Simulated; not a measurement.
Single-point calculation of WSe2

The run: single-point calculation of WSe2 (P6₃/mmc, 6 atoms in the cell). Method and program: DFT, LDA, all-electron LAPW, scalar-relativistic; levels at fixed fractional wave vectors of a strained or displaced cell, no spin polarisation.

The structure derives from an entry of the Crystallography Open Database. It belongs to a series of runs on one base structure; here: under 2 GPa.

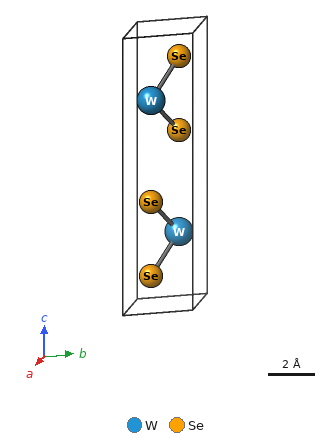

Figure 1. The input geometry (ball-and-stick view of the cell of the calculation, seen slightly off an axis). Near neighbours in the crystal (not all of them lie inside the picture): W has 6 Se at 2.50 Å; Se has 3 W at 2.50 Å.

**Input**
```yaml
crystal:
  lattice:
    - [3.23074951584, 0.0, 0.0]
    - [-1.61537475792, 2.79791115398, 0.0]
    - [0.0, 0.0, 12.49950018429]
  atoms:
    - { symbol: W, position: [0.333333333333, 0.666666666667, 0.25] }
    - { symbol: W, position: [0.666666666667, 0.333333333333, 0.75] }
    - { symbol: Se, position: [0.333333333333, 0.666666666667, 0.616405476847] }
    - { symbol: Se, position: [0.666666666667, 0.333333333333, 0.116405476847] }
    - { symbol: Se, position: [0.333333333333, 0.666666666667, 0.883594523153] }
    - { symbol: Se, position: [0.666666666667, 0.333333333333, 0.383594523153] }
kpoints:
  mp_grid: { grid: [8, 8, 2] }
scf:
  occupations: { method: fixed }
  convergence: { dr2_threshold: 1.0e-10 }
hamiltonian:
  xc: lda
  pseudopotentials: { kind: all_electron, lapw: { basis_error: 0.0005 } }
output:
  forces: true
  stress: true
  eigenstates:
    kpoints:
      - [0.0, 0.0, 0.0]
      - [-0.363201352, 0.181600676, 0.0]
      - [-0.181600675, -0.181600676, 0.0]
      - [-0.181600675, 0.363201352, 0.0]
      - [-0.666666667, 0.333333333, 0.0]
      - [0.0, 0.0, -0.5]
      - [-0.5, 0.0, 0.0]
      - [-0.5, 0.5, 0.0]
      - [0.0, -0.5, 0.0]
      - [-0.5, 0.0, -0.5]
      - [-0.5, 0.5, -0.5]
      - [0.0, -0.5, -0.5]
  eigenvalues: true
```

Launch command:
```bash
dft run input.yaml --threads 1 --pin off --max-ram 3072MiB --backend cpu --events-out ev --progress --plain --runs-dir out
```

**What the program printed**
```
LAPW: plane waves up to 9.558 Å⁻¹, error target 5.0e-4 eV per atom; small_component_spin mean_spin; Se in spheres of 1.194 Å, 24 of its electrons in bands, Dirac shells []; W in spheres of 1.310 Å, 44 of its electrons in bands, Dirac shells [] (how accurate: hamiltonian.pseudopotentials.lapw.basis_error, Limitations)
Engine: dft, x86_64-unknown-linux-gnu
Pseudopotentials: kind: all_electron
Pseudopotential: W, LAPW, valence charge 44, lapw/all_electron/scalar/gaussian/W, Koelling and Harmon's equation, gaussian nucleus
Pseudopotential: Se, LAPW, valence charge 24, lapw/all_electron/scalar/gaussian/Se, Koelling and Harmon's equation, gaussian nucleus
Functional definition: SPW92
  exchange = slater_x
  correlation = pw_c
davidson cushion auto → on  (no smearing: the cushion is to keep the highest requested band from converging to the state above it; pin scf.eigensolver.cushion to override)
Crystal: 6 atoms, lattice volume = 112.987 Å³
Basis set: ecut = 348.09451402830825 eV, 1647 PW (Γ), exchange–correlation at level 2
Bands: 111, of which v1, the nominal top of the filled ones, is band 92 counted from 1 (91 counted from 0)
Symmetry: 24 space group operations
Space group: P63/mmc (ITA 194), of the structure as read, at distance tolerance 4.8e-5 Å
k-points: 20 of 128
Non-local potential: W, projectors of the file, none
Non-local potential: Se, projectors of the file, none
Initial density: superposition of atomic densities (chi_scale 0.1, normalization cell, long waves kept (reshape's long-wave potential 0.08 eV rms))
Initial wavefunctions: plane waves of lowest kinetic energy (no species holds an atomic orbital)
Functional: x = slater, c = lda
iter 1 solved again at ethr=1.10e-3 eV; its pass at ethr=1.00e-1 eV (dr2=2.03e0 eV) is discarded
SCF iter   1: F=—  HF=-1142058.984126 eV  |F-HF|=—  |Δ(HF+E_count)|=         —  Δρ=2.83e-2  dr2=2.03e0  ethr=1.10e-3  ⟨swp⟩=2.0  Hψ=13620  notcnv=0
preconditioner: auto → Resta (q_TF=auto, 2.959 Å⁻¹)  ε∞=2.6  [insulator: Δε(μ)=0.918 eV  Ē_g=21.880 eV  n_scr=52 (ndim 8)  ℏωp=27.9 eV  f_vac=0.104  ε∞_Penn≈2.6]
SCF iter   2: F=—  HF=-1142058.417678 eV  |F-HF|=—  |Δ(HF+E_count)|=   5.66e-1  Δρ=1.47e-2  dr2=2.86e-1  ethr=1.10e-3  ⟨swp⟩=3.0  Hψ=6994  notcnv=0
SCF iter   3: F=—  HF=-1142058.333975 eV  |F-HF|=—  |Δ(HF+E_count)|=   8.37e-2  Δρ=4.48e-3  dr2=5.22e-2  ethr=1.55e-4  ⟨swp⟩=2.6  Hψ=6934  notcnv=0
SCF iter   4: F=—  HF=-1142058.317543 eV  |F-HF|=—  |Δ(HF+E_count)|=         —  Δρ=2.35e-3  dr2=1.14e-2  ethr=2.83e-5  ⟨swp⟩=3.0  Hψ=7007  notcnv=0
the basis was enlarged: its passes take 381.9 KiB over the memory plan, 1 of 1 planned eigensolver slots
SCF iter   5: F=—  HF=-1142058.317166 eV  |F-HF|=—  |Δ(HF+E_count)|=   3.77e-4  Δρ=8.29e-4  dr2=2.31e-3  ethr=6.21e-6  ⟨swp⟩=2.5  Hψ=6917  notcnv=0
iter 6 solved again at ethr=8.84e-8 eV; its pass at ethr=1.25e-6 eV (dr2=1.63e-4 eV) is discarded
SCF iter   6: F=—  HF=-1142058.316116 eV  |F-HF|=—  |Δ(HF+E_count)|=   1.05e-3  Δρ=3.38e-4  dr2=1.63e-4  ethr=8.84e-8  ⟨swp⟩=2.0  Hψ=11807  notcnv=0
SCF iter   7: F=—  HF=-1142058.316135 eV  |F-HF|=—  |Δ(HF+E_count)|=   1.89e-5  Δρ=1.11e-4  dr2=2.39e-5  ethr=8.84e-8  ⟨swp⟩=2.9  Hψ=6930  notcnv=0
SCF iter   8: F=—  HF=-1142058.316136 eV  |F-HF|=—  |Δ(HF+E_count)|=   1.13e-6  Δρ=3.02e-5  dr2=1.56e-6  ethr=1.30e-8  ⟨swp⟩=3.0  Hψ=7053  notcnv=0
SCF iter   9: F=—  HF=-1142058.316136 eV  |F-HF|=—  |Δ(HF+E_count)|=   2.27e-7  Δρ=6.98e-6  dr2=1.04e-7  ethr=8.48e-10  ⟨swp⟩=3.0  Hψ=7043  notcnv=0
SCF iter  10: F=—  HF=-1142058.316136 eV  |F-HF|=—  |Δ(HF+E_count)|=   8.08e-8  Δρ=2.92e-6  dr2=1.07e-8  ethr=5.66e-11  ⟨swp⟩=3.0  Hψ=7036  notcnv=0
SCF iter  11: F=—  HF=-1142058.316136 eV  |F-HF|=—  |Δ(HF+E_count)|=   4.66e-9  Δρ=7.73e-7  dr2=7.23e-10  ethr=3.12e-11 (applied; sched 5.84e-12)  ⟨swp⟩=3.0  Hψ=6979  notcnv=0
SCF iter  12: F=-1142058.316136 eV  HF=-1142058.316136 eV  |F-HF|=2.33e-10  |Δ(HF+E_count)|=   1.40e-9  Δρ=1.22e-7  dr2=3.70e-11  ethr=3.07e-11 (applied; sched 1.00e-12)  ⟨swp⟩=2.0  Hψ=6900  notcnv=0
SCF 1 converged in 12 iterations: F = -1142058.316136 eV  dr2 = 3.70e-11
```

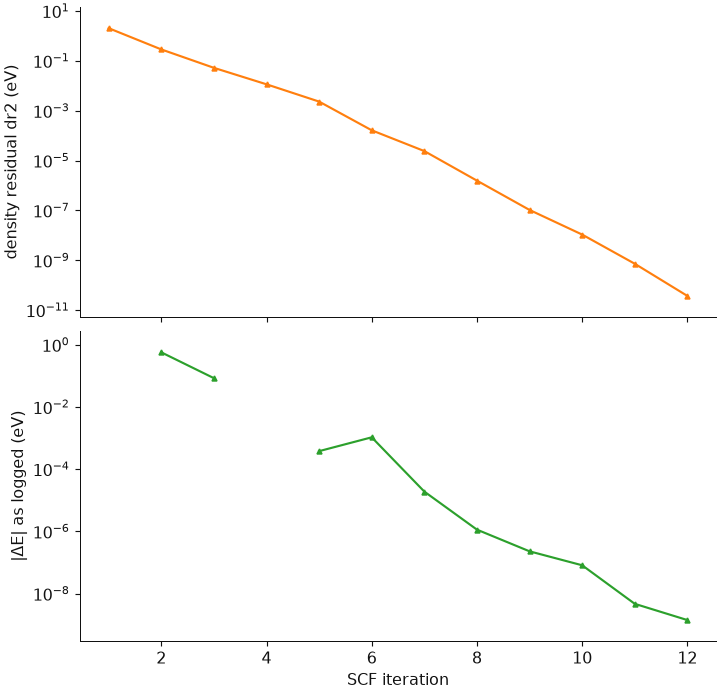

Figure 2. Convergence of the self-consistent field: density residual dr2 and size of the energy change against the SCF iteration. The residual falls at every step.

```
NSCF: frozen V_eff on 12 k-points
SCF converged after 12 iterations
Free energy (F): -1142058.316136 eV
Harris-Foulkes:  -1142058.316136 eV  (|F-HF|=2.33e-10)
Internal energy: -1142058.316136 eV  (E = F + TS)
E sigma→0 (E₀):  -1142058.316136 eV
Fermi energy:    16.406811 eV
--- Per-component energies (eV) ---
  E_band       = -15529.380384
  E_kinetic    = 1253265.856063
  E_xc         = -26392.799080
  E_electrostatic = -2368931.373119  (all electrons and nuclei)
  E_smearing   = -0.000000  (= −TS)
  E_closure    = 0.000000  (closes the sum)
  E_atoms      = -1142012.768069  (free atoms, spherical and without spin; not in F)
  Σ components = -1142058.316136   (vs F -1142058.316136, Δ=0.00e0)
  Basis errors (estimates in eV, not in F): energy 2.0e-4 per atom: plane waves 1.8e-4 (9.9e-5 summed), levels above the bands 0.0e0, relativity 8.6e-9, radial functions 2.0e-5, core shells 1.1e-7; eigenvalues (radial functions only) 6.9e-7; not estimated: angular momenta, meshes, grids; target (lapw.basis_error) 5.0e-4; muffin-tin radii Se 1.194 Å, W 1.310 Å
--- Forces (eV/Å), atoms counted from 1 ---
  atom   1  W      0.00000000     0.00000000     0.00000000
  atom   2  W     -0.00000000    -0.00000000     0.00000000
  atom   3  Se    -0.00000000     0.00000000    -0.00328311
  atom   4  Se    -0.00000000    -0.00000000    -0.00328311
  atom   5  Se     0.00000000     0.00000000     0.00328311
  atom   6  Se     0.00000000    -0.00000000     0.00328311
  max |Σ_I F_I| component: 9.25e-18 eV/Å
--- Stress (GPa, compression-positive) ---
        2.043028      -0.000000       0.000000
       -0.000000       2.043028       0.000000
        0.000000       0.000000       2.025923
  P = ⅓ Tr σ = 2.0373 GPa (20.373 kbar)
--- Band table (eV; the first three rows and the last of 20) ---
  k-point 0: bands = ["-400.9255", "-400.9255", "-400.9179", "-400.9179", "-400.9179", "-400.9179", "-216.5266", "-216.5266", "-216.5266", "-216.5266", "-216.5147", "-216.5147", "-216.5147", "-216.5147", "-216.5134", "-216.5134", "-190.8269", "-190.8269", "-190.8269", "-190.8269", "-130.8766", "-130.8766", "-130.8766", "-130.8766", "-130.8766", "-130.8766", "-130.8766", "-130.8766", "-130.8422", "-130.8422", "-130.8422", "-130.8422", "-57.8219", "-57.8219", "-31.6475", "-31.6475", "-31.6474", "-31.6474", "-31.6467", "-31.6467", "-31.6466", "-31.6466", "-31.6240", "-31.6240", "-31.6232", "-31.6232", "-31.6229", "-31.6229", "-31.6221", "-31.6221", "-31.6141", "-31.6136", "-31.6119", "-31.6114", "-22.1552", "-22.1551", "-21.9638", "-21.9638", "-21.9638", "-21.9638", "-12.1277", "-12.1277", "-12.1277", "-12.1277", "-12.1165", "-12.1165", "-12.1137", "-12.1137", "-12.1137", "-12.1137", "-12.1121", "-12.1121", "-12.1015", "-12.1015", "0.6671", "1.0672", "1.8406", "2.5022", "8.7539", "10.2498", "12.2932", "13.6336", "13.6336", "13.6596", "13.6596", "14.8045", "14.8045", "14.8915", "14.8915", "14.9825", "15.5627", "16.4068", "19.0904", "19.0904", "19.1421", "19.1421", "19.1696", "19.1696", "19.4722", "19.4722", "21.1294", "21.7599", "24.0837", "24.8229", "25.1377", "26.5472", "26.5472", "27.2103", "27.3006", "27.3006", "27.3986"]
  k-point 1: bands = ["-400.9255", "-400.9255", "-400.9179", "-400.9179", "-400.9179", "-400.9179", "-216.5266", "-216.5266", "-216.5266", "-216.5266", "-216.5147", "-216.5147", "-216.5147", "-216.5147", "-216.5134", "-216.5134", "-190.8269", "-190.8269", "-190.8269", "-190.8269", "-130.8766", "-130.8766", "-130.8766", "-130.8766", "-130.8766", "-130.8766", "-130.8766", "-130.8766", "-130.8422", "-130.8422", "-130.8422", "-130.8422", "-57.8219", "-57.8219", "-31.6475", "-31.6475", "-31.6475", "-31.6475", "-31.6466", "-31.6466", "-31.6466", "-31.6466", "-31.6237", "-31.6237", "-31.6237", "-31.6237", "-31.6224", "-31.6224", "-31.6224", "-31.6224", "-31.6139", "-31.6139", "-31.6116", "-31.6116", "-22.1551", "-22.1551", "-21.9638", "-21.9638", "-21.9638", "-21.9638", "-12.1277", "-12.1277", "-12.1277", "-12.1277", "-12.1165", "-12.1165", "-12.1137", "-12.1137", "-12.1137", "-12.1137", "-12.1121", "-12.1121", "-12.1015", "-12.1015", "0.8232", "0.8232", "2.2093", "2.2093", "9.3511", "9.3511", "13.5577", "13.5577", "13.6463", "13.6463", "13.6463", "13.6463", "14.8480", "14.8480", "14.8480", "14.8480", "16.2079", "16.2079", "19.0874", "19.0874", "19.0874", "19.0874", "19.3486", "19.3486", "19.3486", "19.3486", "21.4785", "21.4785", "24.4110", "24.4110", "25.8482", "25.8482", "26.8748", "26.8748", "26.8748", "26.8748", "27.9929"]
  k-point 2: bands = ["-400.9255", "-400.9255", "-400.9179", "-400.9179", "-400.9179", "-400.9179", "-216.5266", "-216.5266", "-216.5266", "-216.5266", "-216.5147", "-216.5147", "-216.5147", "-216.5147", "-216.5134", "-216.5134", "-190.8269", "-190.8269", "-190.8269", "-190.8269", "-130.8766", "-130.8766", "-130.8766", "-130.8766", "-130.8766", "-130.8766", "-130.8766", "-130.8766", "-130.8422", "-130.8422", "-130.8422", "-130.8422", "-57.8199", "-57.8199", "-31.6474", "-31.6472", "-31.6469", "-31.6468", "-31.6467", "-31.6466", "-31.6459", "-31.6458", "-31.6242", "-31.6241", "-31.6235", "-31.6233", "-31.6233", "-31.6230", "-31.6226", "-31.6222", "-31.6137", "-31.6133", "-31.6114", "-31.6110", "-22.1462", "-22.1462", "-22.0069", "-22.0069", "-21.9737", "-21.9737", "-12.1278", "-12.1278", "-12.1271", "-12.1271", "-12.1152", "-12.1152", "-12.1145", "-12.1145", "-12.1139", "-12.1139", "-12.1116", "-12.1115", "-12.1030", "-12.1030", "0.9198", "1.3174", "1.9860", "2.6114", "9.0735", "10.5655", "12.0856", "12.9248", "12.9925", "13.8664", "13.9142", "13.9172", "14.3978", "14.5052", "14.6972", "15.0572", "15.6291", "15.9378", "18.4370", "18.7200", "18.7997", "18.8548", "18.9276", "19.2040", "19.4077", "19.6291", "22.2986", "22.8330", "24.8288", "25.1240", "25.8357", "25.9663", "26.4127", "26.7426", "27.3489", "27.3704", "27.5799"]
  k-point 19: bands = ["-400.9255", "-400.9255", "-400.9179", "-400.9179", "-400.9179", "-400.9179", "-216.5266", "-216.5266", "-216.5266", "-216.5266", "-216.5147", "-216.5147", "-216.5147", "-216.5147", "-216.5134", "-216.5134", "-190.8269", "-190.8269", "-190.8269", "-190.8269", "-130.8767", "-130.8767", "-130.8767", "-130.8767", "-130.8766", "-130.8766", "-130.8766", "-130.8766", "-130.8422", "-130.8422", "-130.8422", "-130.8422", "-57.8070", "-57.8070", "-31.6461", "-31.6461", "-31.6446", "-31.6446", "-31.6430", "-31.6430", "-31.6430", "-31.6430", "-31.6260", "-31.6260", "-31.6249", "-31.6249", "-31.6238", "-31.6238", "-31.6235", "-31.6235", "-31.6111", "-31.6111", "-31.6085", "-31.6085", "-22.2021", "-22.2021", "-22.1188", "-22.1188", "-22.0874", "-22.0874", "-12.1274", "-12.1274", "-12.1247", "-12.1247", "-12.1182", "-12.1182", "-12.1170", "-12.1170", "-12.1127", "-12.1127", "-12.1078", "-12.1078", "-12.1069", "-12.1069", "3.3205", "3.3205", "3.4270", "3.4270", "10.1388", "10.1388", "10.3830", "10.3830", "11.5909", "11.5909", "12.0453", "12.0453", "12.9320", "12.9320", "13.5593", "13.5593", "15.7771", "15.7771", "18.0170", "18.0170", "18.7555", "18.7555", "19.4883", "19.4883", "20.7655", "20.7655", "22.3715", "22.3715", "23.3983", "23.3983", "25.0642", "25.0642", "26.9054", "26.9054", "27.9541", "27.9541", "28.1459"]
```

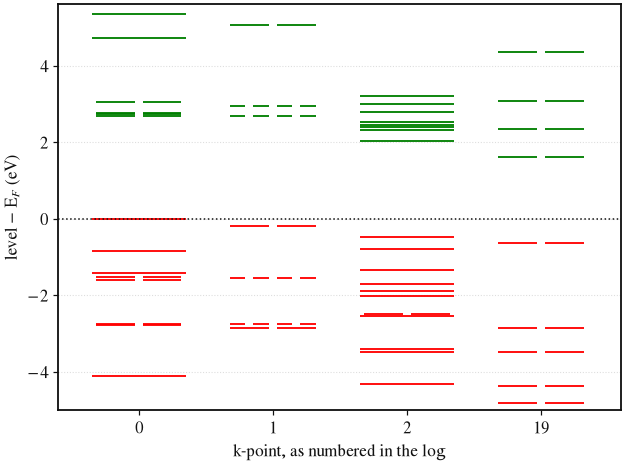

Figure 3. Kohn–Sham levels near the Fermi level (dotted) at the few k-points that the log prints; levels within 0.02 eV of each other stand side by side. Among these points the highest filled and lowest empty levels are 1.61 eV apart; the gap on the full mesh, 0.88 eV, has an edge at a point that isn't printed.

**Results in brief**

- outcome: converged
- space group (tolerance 0.01 Å): P6₃/mmc (194)
- electrons in bands (core shells apart): 184
- free energy: −1142058.3161 eV
- Fermi energy: 16.407 eV
- gap on the k-point mesh: 0.88 eV
- pressure: 2.04 GPa
- largest force (length of the vector): 0.003 eV/Å
- hardware: 1 thread of Intel Xeon (Granite Rapids), 64 GiB of memory available, shared host
- wall time: 78 s
- peak memory: 0.84 GiB

**Notes**

Spin–orbit coupling is left out, which matters for W.
